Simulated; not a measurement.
# Heat capacity of BaTe from its phonons

BaTe (space group Fm3̄m, No. 225), a = 7.065 Å. The phonons behind the curve were computed with PBE by density-functional perturbation theory on 4 × 4 × 4 wavevectors (a plane-wave cutoff of 420 eV and 8 × 8 × 8 k-points), at the computed lattice constants.

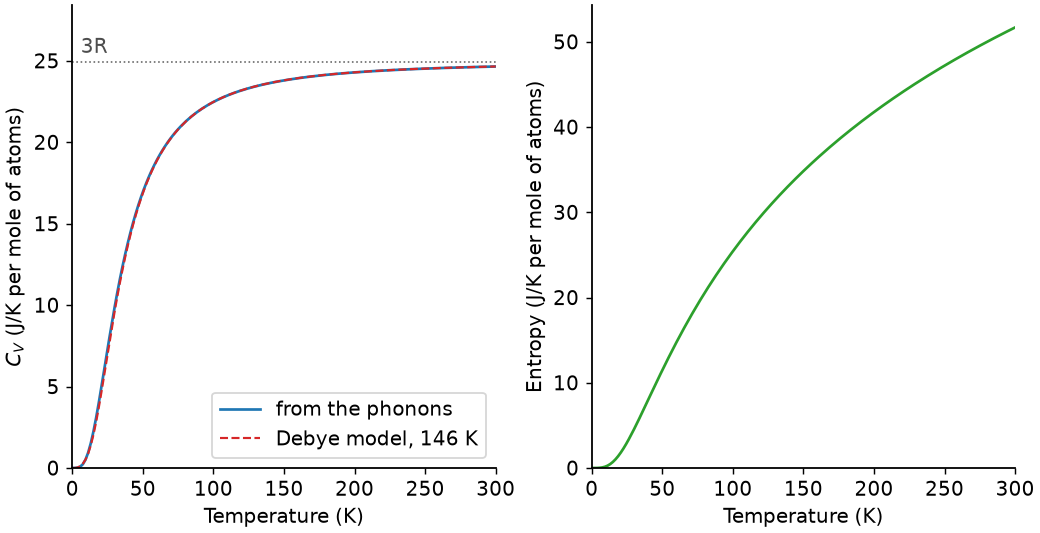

At 300 K the heat capacity is 24.6 J/K per mole of atoms, 99 % of the classical 3R = 24.9. Half of 3R is reached at 36 K and 90 % at 99 K. The highest phonon frequency is 132 cm⁻¹, which corresponds to 189 K: far below that temperature the stiffest modes are hardly excited. The dashed line is a Debye model with 146 K, taken from the second moment of the spectrum. It departs most near 22 K, where it is 0.3 J/K lower than the sum over the computed modes. The vibrational entropy at 300 K is 51.7 J/K per mole of atoms. The calculation is harmonic and at constant volume, so a measured heat capacity at constant pressure lies somewhat higher at high temperature.

Run time: 3.1 min on 4 threads of Arm Neoverse V1, shared host (DFPT phonons, PBE, BaTe, 2 atoms, k-mesh 8×8×8, cutoff 420 eV, q-mesh 4×4×4).
